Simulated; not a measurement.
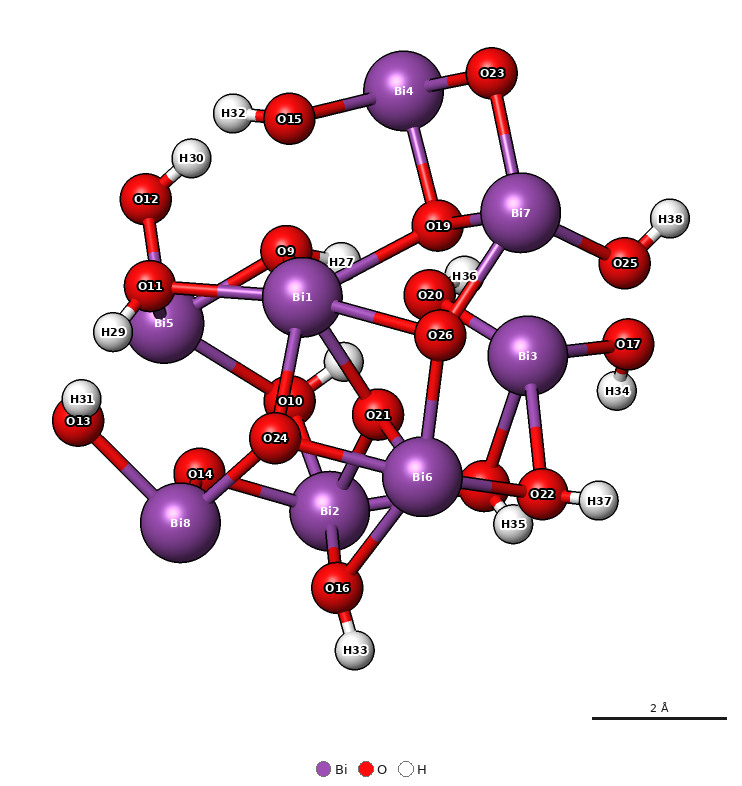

Figure 1. The input geometry (ball-and-stick view, seen at a tilt; atoms are numbered from 1 in the order of the input). Sticks mark near contacts. Bond lengths as drawn: Bi–O 2.05 to 2.60 Å and H–O 0.97 to 1.00 Å.

## Run report: Bi₈H₁₂O₁₈, single-point calculation

Bi₈H₁₂O₁₈, computed with RKS r2SCAN-D4/def2-SVP.

The geometry comes from this level: r2SCAN-D4/def2-SVP. Figures and captions count atoms from 1; the log counts them from 0 in places.

**Input file**
```yaml
crystal:
  periodic: [false, false, false]
  atoms:
    - {symbol: Bi, position_ang: [1.267041, -1.080619, 0.527689]}
    - {symbol: Bi, position_ang: [-1.253315, -0.065226, -2.540694]}
    - {symbol: Bi, position_ang: [-0.722541, 2.441716, 0.248116]}
    - {symbol: Bi, position_ang: [0.172121, -0.085814, 3.826872]}
    - {symbol: Bi, position_ang: [-1.715963, -2.971457, -0.197370]}
    - {symbol: Bi, position_ang: [2.238551, 1.117833, -1.811436]}
    - {symbol: Bi, position_ang: [2.499731, 1.885216, 2.322325]}
    - {symbol: Bi, position_ang: [1.530393, -2.308543, -3.102506]}
    - {symbol: O, position_ang: [-0.940646, -1.373921, 1.177130]}
    - {symbol: O, position_ang: [-2.613893, -0.898688, -1.016722]}
    - {symbol: O, position_ang: [0.430468, -3.330895, 0.308058]}
    - {symbol: O, position_ang: [-2.734424, -3.527478, 1.588387]}
    - {symbol: O, position_ang: [1.778080, -4.080756, -1.860874]}
    - {symbol: O, position_ang: [-0.406784, -2.100347, -2.323601]}
    - {symbol: O, position_ang: [1.393690, -1.728556, 3.121835]}
    - {symbol: O, position_ang: [0.952747, 0.181885, -3.658804]}
    - {symbol: O, position_ang: [-2.214310, 3.930857, 0.678855]}
    - {symbol: O, position_ang: [-1.727244, 2.155480, -1.775158]}
    - {symbol: O, position_ang: [0.614286, 0.746692, 1.930001]}
    - {symbol: O, position_ang: [-2.230361, 0.882731, 0.895809]}
    - {symbol: O, position_ang: [0.272871, 0.359401, -1.001434]}
    - {symbol: O, position_ang: [0.851852, 2.965838, -1.757016]}
    - {symbol: O, position_ang: [1.751803, 1.123615, 4.304564]}
    - {symbol: O, position_ang: [2.472383, -1.154257, -1.620269]}
    - {symbol: O, position_ang: [1.236024, 3.578508, 1.848915]}
    - {symbol: O, position_ang: [2.676518, 1.009225, 0.312159]}
    - {symbol: H, position_ang: [-1.475010, -0.524690, 1.156864]}
    - {symbol: H, position_ang: [-2.684513, -0.199805, -0.300456]}
    - {symbol: H, position_ang: [0.889968, -3.768127, -0.465822]}
    - {symbol: H, position_ang: [-2.401414, -2.967454, 2.305363]}
    - {symbol: H, position_ang: [2.692987, -4.110020, -1.539264]}
    - {symbol: H, position_ang: [0.891205, -2.559567, 3.057569]}
    - {symbol: H, position_ang: [0.994295, 0.596617, -4.534172]}
    - {symbol: H, position_ang: [-2.874940, 3.898530, -0.030139]}
    - {symbol: H, position_ang: [-1.046370, 2.663466, -2.265571]}
    - {symbol: H, position_ang: [-2.979891, 1.365859, 1.276284]}
    - {symbol: H, position_ang: [1.350299, 3.796889, -1.709304]}
    - {symbol: H, position_ang: [1.064325, 4.135871, 2.623789]}
basis:
  gaussian: {orbitals: def2-SVP, fitting: {mean_field: def2-universal-jkfit}, initial_orbitals: start.molden}
hamiltonian: {xc: r2scan, dispersion: d4}
scf: {omitted_lower_state_checks: [starts]}
output: {forces: true, orbitals: {seedname: orbitals}}
```

Run as:
```bash
dft run in.yaml --threads 2 --pin off --events-out ev --progress --plain --max-ram 22528MiB --backend cuda --devices 0, --max-vram 18GiB
```

**Output**
```
Functional definition: r2SCAN
  name "r2SCAN"
  cite "Furness, Kaplan, Ning, Perdew & Sun, J. Phys. Chem. Lett. 11, 8208 (2020) doi:10.1021/acs.jpclett.0c02405"
  cite "Furness, Kaplan, Ning, Perdew & Sun, J. Phys. Chem. Lett. 11, 9248 (2020) doi:10.1021/acs.jpclett.0c03077"
  parent r2scan
  parameter k0 = 0.174
  parameter k1 = 0.065
  parameter a1 = 4.9479
  exchange = r2scan_x(k0 = k0, k1 = k1, a1 = a1)
  correlation = r2scan_c
these checks for a lower state are left out or cut short: starts
3610 factors; integrals over basis functions are off by at most 1.8e-1 eV
mean field evaluation 1: about -83753.5561 eV, gradient 9.9e0 eV
mean field evaluation 2: about -83753.7745 eV, gradient 2.5e-1 eV
mean field evaluation 4: about -83753.7736 eV, gradient 6.1e-4 eV
mean field -83753.77360205 eV, -3077.8944095288 hartree, gradient 2.3e-5 eV, S^2 0.000000; 0 other end points of the search recorded, 0 dependent functions left out
the calculation of the forces begins
reference -83753.77362324 eV, -3077.8944103072 hartree; 170, 170 occupied and 350, 350 virtual orbitals, 3610 factors
Total energy: -83754.65378517 eV, -3077.9267556617 hartree
Atom 0 at     1.267041    -1.080619     0.527689 Å, force     0.000903    -0.018965     0.011133 eV/Å
Atom 1 at    -1.253315    -0.065226    -2.540694 Å, force    -0.001949     0.009153     0.021090 eV/Å
Atom 2 at    -0.722541     2.441716     0.248116 Å, force    -0.008760     0.008209     0.005774 eV/Å
Atom 3 at     0.172121    -0.085814     3.826872 Å, force    -0.016523    -0.001894     0.017236 eV/Å
Atom 4 at    -1.715963    -2.971457    -0.197370 Å, force     0.024003    -0.005612     0.026618 eV/Å
Atom 5 at     2.238551     1.117833    -1.811436 Å, force     0.004834    -0.011038     0.018463 eV/Å
Atom 6 at     2.499731     1.885216     2.322325 Å, force     0.022613    -0.002644     0.009459 eV/Å
Atom 7 at     1.530393    -2.308543    -3.102506 Å, force     0.015973    -0.027600     0.007872 eV/Å
Atom 8 at    -0.940646    -1.373921     1.177130 Å, force     0.014182     0.003791    -0.006696 eV/Å
Atom 9 at    -2.613893    -0.898688    -1.016722 Å, force     0.005206    -0.000000     0.007198 eV/Å
Atom 10 at     0.430468    -3.330895     0.308058 Å, force    -0.006129    -0.003298    -0.017591 eV/Å
Atom 11 at    -2.734424    -3.527478     1.588387 Å, force    -0.003815    -0.005003    -0.000611 eV/Å
Atom 12 at     1.778080    -4.080756    -1.860874 Å, force     0.001983     0.012008    -0.004129 eV/Å
Atom 13 at    -0.406784    -2.100347    -2.323601 Å, force     0.001973     0.010248    -0.002157 eV/Å
Atom 14 at     1.393690    -1.728556     3.121835 Å, force     0.006479    -0.010319     0.001425 eV/Å
Atom 15 at     0.952747     0.181885    -3.658804 Å, force    -0.004447     0.009558     0.001200 eV/Å
Atom 16 at    -2.214310     3.930857     0.678855 Å, force     0.009775    -0.012054    -0.001088 eV/Å
Atom 17 at    -1.727244     2.155480    -1.775158 Å, force    -0.000981    -0.008142    -0.015585 eV/Å
Atom 18 at     0.614286     0.746692     1.930001 Å, force     0.009065     0.004370    -0.004349 eV/Å
Atom 19 at    -2.230361     0.882731     0.895809 Å, force    -0.002678    -0.005581    -0.002103 eV/Å
Atom 20 at     0.272871     0.359401    -1.001434 Å, force    -0.001337     0.001794    -0.013360 eV/Å
Atom 21 at     0.851852     2.965838    -1.757016 Å, force     0.012567    -0.005562     0.008812 eV/Å
Atom 22 at     1.751803     1.123615     4.304564 Å, force    -0.005072    -0.000858    -0.008120 eV/Å
Atom 23 at     2.472383    -1.154257    -1.620269 Å, force    -0.005507     0.013595    -0.011879 eV/Å
Atom 24 at     1.236024     3.578508     1.848915 Å, force    -0.003875     0.011328    -0.003430 eV/Å
Atom 25 at     2.676518     1.009225     0.312159 Å, force    -0.005889     0.000385    -0.021470 eV/Å
Atom 26 at    -1.475010    -0.524690     1.156864 Å, force    -0.009726     0.004991    -0.002238 eV/Å
Atom 27 at    -2.684513    -0.199805    -0.300456 Å, force    -0.010184     0.027149    -0.014534 eV/Å
Atom 28 at     0.889968    -3.768127    -0.465822 Å, force    -0.003462     0.003692    -0.000897 eV/Å
Atom 29 at    -2.401414    -2.967454     2.305363 Å, force    -0.003405    -0.002211    -0.004887 eV/Å
Atom 30 at     2.692987    -4.110020    -1.539264 Å, force    -0.007438    -0.003064    -0.005804 eV/Å
Atom 31 at     0.891205    -2.559567     3.057569 Å, force     0.003529     0.006631    -0.005829 eV/Å
Atom 32 at     0.994295     0.596617    -4.534172 Å, force    -0.001490    -0.004845     0.005586 eV/Å
Atom 33 at    -2.874940     3.898530    -0.030139 Å, force    -0.006962     0.001553    -0.004036 eV/Å
Atom 34 at    -1.046370     2.663466    -2.265571 Å, force    -0.004725     0.004183     0.008352 eV/Å
Atom 35 at    -2.979891     1.365859     1.276284 Å, force    -0.008849    -0.001360     0.002268 eV/Å
Atom 36 at     1.350299     3.796889    -1.709304 Å, force    -0.006074    -0.014707    -0.005945 eV/Å
Atom 37 at     1.064325     4.135871     2.623789 Å, force    -0.003808     0.012119     0.004253 eV/Å
Dipole moment:     0.877709     0.429936    -0.919126 e Å
Checks for a lower state left out: starts
```

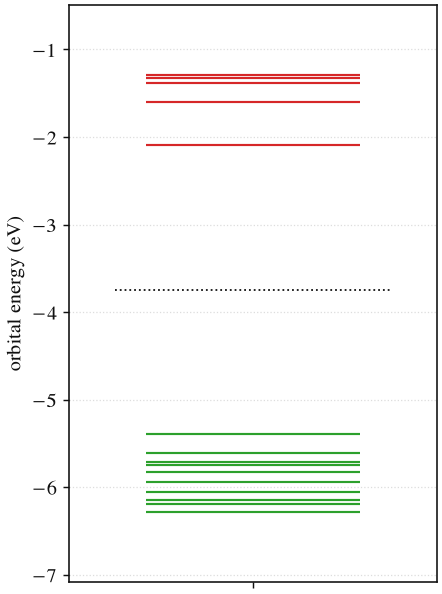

Figure 2. Orbital energies near the frontier; the dotted line parts filled from empty levels, and levels within 0.02 eV of each other stand side by side. Highest filled −5.40 eV, lowest empty −2.09 eV, 3.31 eV apart.

**Results in brief**

| quantity | value |
| --- | --- |
| outcome | converged |
| total energy | −83754.6538 eV |
| mean-field energy | −83753.7736 eV |
| dispersion energy | −0.8802 eV |
| SCF solution under orbital rotations | stable |
| HOMO | −5.40 eV |
| LUMO | −2.09 eV |
| largest force (length of the vector) | 0.036 eV/Å |
| dipole moment | 6.44 D |
| hardware | 2 CPU threads and a GPU, shared host |
| wall time | 9 s (CPU time 11 s) |
| peak memory | 1.3 GiB |

Hardware used: one NVIDIA H100 GPU, with 2 threads of AMD EPYC 7R13. The machine and GPU were shared with other jobs. The program was a development build.
